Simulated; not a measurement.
## Run report: Si$_{6}$O, geometry relaxation (part 1 of 4)

System: Si$_{6}$O (slab, 7 atoms in the cell).
Method: DFT PBE, scalar-relativistic, plane waves, PAW, PAW set soft_1, spin-polarised.

The structure derives from a Materials Project entry. The input holds or restrains some coordinates. Forces given for the steps count only the free coordinates.

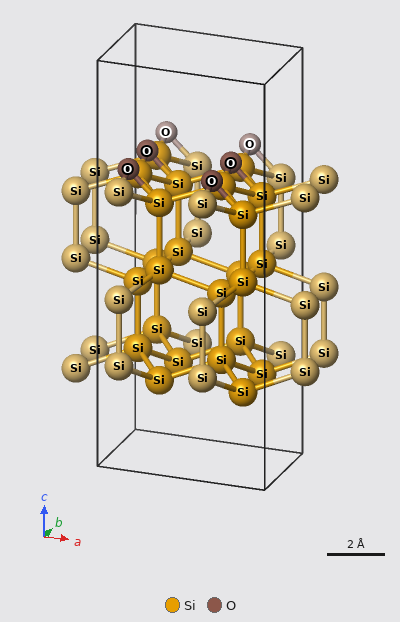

Figure 1. The input geometry (ball-and-stick view of the 2 × 2 repeat of the cell, with the vacuum cut short, seen slightly off an axis; neighbours outside the cell are drawn fainter). An atom can appear more than once, as a periodic image. Near neighbours in the periodic cell (some may lie outside the picture): Si has 3 Si at 2.36 Å; Si has 4 Si at 2.35 to 2.41 Å; Si has 1 O at 1.62 Å and 4 Si at 2.32 to 2.41 Å; Si has 2 O at 1.99 Å and 3 Si at 2.32 Å; O has 3 Si at 1.62 to 1.99 Å.

Summary

- outcome: converged under the restraints of the input
- electrons treated: 30
- free energy: −4378.7607 eV
- work function, top face: 4.78 eV
- work function, bottom face: 4.81 eV
- Fermi energy: 0.151 eV
- gap on the k-point mesh: none (metallic)
- net moment of the cell: −0.40 μB
- integrated absolute moment: 0.84 μB
- final volume: 289.40 Å³
- work function (upper face): 4.78 eV
- largest force (length of the vector) at the end, held atoms and coordinates included: 1.470 eV/Å
- hardware: 1 thread of Arm Neoverse V2, 24 GiB of memory available, shared host
- wall time: 4.9 min
- peak memory: 0.68 GiB

Input file
```yaml
crystal:
  lattice:
    - [3.8510821442, 0.0, 0.0]
    - [-1.9255410721, 3.3351349689, 0.0]
    - [0.0, 0.0, 22.5320436023]
  atoms:
    - { symbol: Si, position: [0.6666666667, 0.3333333333, 0.1775249538] }
    - { symbol: Si, position: [0.3333333333, 0.6666666667, 0.2130781088] }
    - { symbol: Si, position: [0.3333333333, 0.6666666667, 0.3187611744] }
    - { symbol: Si, position: [0.6666666667, 0.3333333333, 0.3526876124] }
    - { symbol: Si, position: [0.6666666667, 0.3333333333, 0.4598253233] }
    - { symbol: Si, position: [0.3333333333, 0.6666666667, 0.4896157578] }
    - { symbol: O, position: [0.3333333333, 1.1666666667, 0.5118908384], spin: 2.0 }
basis:
  ecutwfc: 420
kpoints:
  mp_grid: { grid: [9, 9, 1] }
hamiltonian:
  xc: pbe
  pseudopotentials: { kind: paw, paw: { folder: soft_1 } }
scf:
  occupations: { method: gaussian, width: 0.05 }
output:
  forces: true
  eigenvalues: true
  populations: true
magnetization:
  spin_polarized: true
relax:
  adjacent_minimum: "off"
  f_tol: 0.025
  max_steps: 16
  constraints: [{ sites: [0, 1, 2, 3, 4, 5] }, { sites: [6], fix: xy }]
efield:
  axis: 3
  dipole_correction: true
  ramp_width: 0.04
```

Launched with:
```bash
dft run input.yaml --threads 1 --pin off --max-ram 3072MiB --backend cpu --events-out ev --progress --plain --runs-dir out
```

What the program printed
```
Engine: dft, aarch64-unknown-linux-gnu
Pseudopotentials: kind: paw
Pseudopotential: Si, paw, valence charge 4, recommended cutoff 420 eV (normal), [file]
Pseudopotential: O, paw, valence charge 6, recommended cutoff 420 eV (normal), [file]
Functional definition: PBE
  parameter kappa = 0.804
  parameter beta = 0.06672455060314922
  exchange = pbe_x(kappa = kappa, mu = beta*pi^2/3)
  correlation = pbe_c(beta = beta)
Crystal: 7 atoms, lattice volume = 289.399 Å³
Basis set: ecut = 420 eV, 5667 PW (Γ), exchange–correlation on 54×54×320 points (8 copies of the dense FFT grid, shifted against one another)
Bands: 23, of which v1, the nominal top of the filled ones, is band 15 counted from 1 (14 counted from 0)
Symmetry: 2 space group operations
k-points: 25 of 81 (time reversal used)
Non-local potential: Si, projectors of the file, l = 0: 2, l = 1: 2, l = 2: 1
Non-local potential: O, projectors of the file, l = 0: 2, l = 1: 2, l = 2: 1
PAW form: soft (Blöchl's): semilocal exchange-correlation on the pseudo side does not see the compensation charge
PAW one-centre angular grid: Si, 110 points (default); XC on 64 Gauss nodes
PAW one-centre angular grid: O, 110 points (default); XC on 64 Gauss nodes
Initial density: superposition of atomic densities (neutral atoms: chi_scale 0, normalization atom)
Starting moments: Σ|m| = 2 μB on 1 of 7 sites
Initial wavefunctions: pseudopotential atomic-orbital guess
Functional: x = pbe(κ = 0.804, μ = 0.2195149727645171), c = pbe(β = 0.06672455060314922)
```
